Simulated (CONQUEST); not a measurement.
System: Mg, space group P6_3/mmc (No. 194).

Starting cell:
```cif
data_structure
_symmetry_space_group_name_H-M 'P 1'
_symmetry_Int_Tables_number 1
_cell_length_a 3.2093
_cell_length_b 5.2103
_cell_length_c 5.5587
_cell_angle_alpha 90.000
_cell_angle_beta 90.000
_cell_angle_gamma 90.000
_cell_volume 92.95
loop_
_atom_site_label
_atom_site_type_symbol
_atom_site_fract_x
_atom_site_fract_y
_atom_site_fract_z
_atom_site_occupancy
Mg1 Mg 0.00000 0.75000 0.33333 1
Mg2 Mg 0.50000 0.75000 0.83333 1
Mg3 Mg 0.00000 0.25000 0.66667 1
Mg4 Mg 0.50000 0.25000 0.16667 1
```

Calculation (CONQUEST 1.3): DFT in numerical atomic orbitals with pseudopotentials, no spin polarisation; energies at scaled volumes of the given cell, shape and fractions fixed, counted from the fit's minimum, third-order Birch-Murnaghan fit. Level: LDA.

```
         setting                            value
          k mesh                            8×5×5
     occupations                      Fermi–Dirac
  smearing width                          0.05 eV
      potentials                PseudoDojo NC LDA
program settings  basis DZP, grid points 32,60,60
```

Describe the result: the energy against volume. The volume takes the values 21.84, 22.31, 22.77, 23.24, 23.70, 24.17, 24.63 Å³/atom.

A third-order Birch–Murnaghan fit gives V0 = 22.03 Å³/atom, B0 = 36.3 GPa and B′ = 4.5. The energy rises from 0.19 meV/atom at volume 21.84 Å³/atom to 28.33 meV/atom at 24.63 Å³/atom.

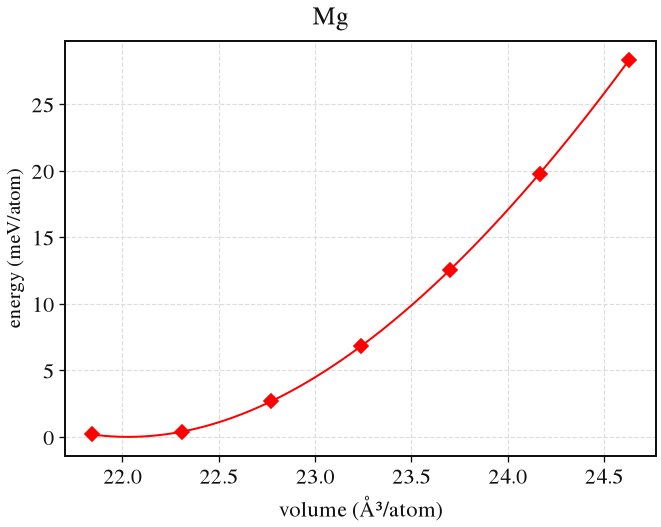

Keep in mind: shape and atomic fractions are frozen while scaling, which makes layered, chain and framework solids too stiff.

Cost: the LDA equation of state behind this took 3.7 min on one thread of Intel Xeon Platinum 8488C (Sapphire Rapids). The host was shared with other jobs.
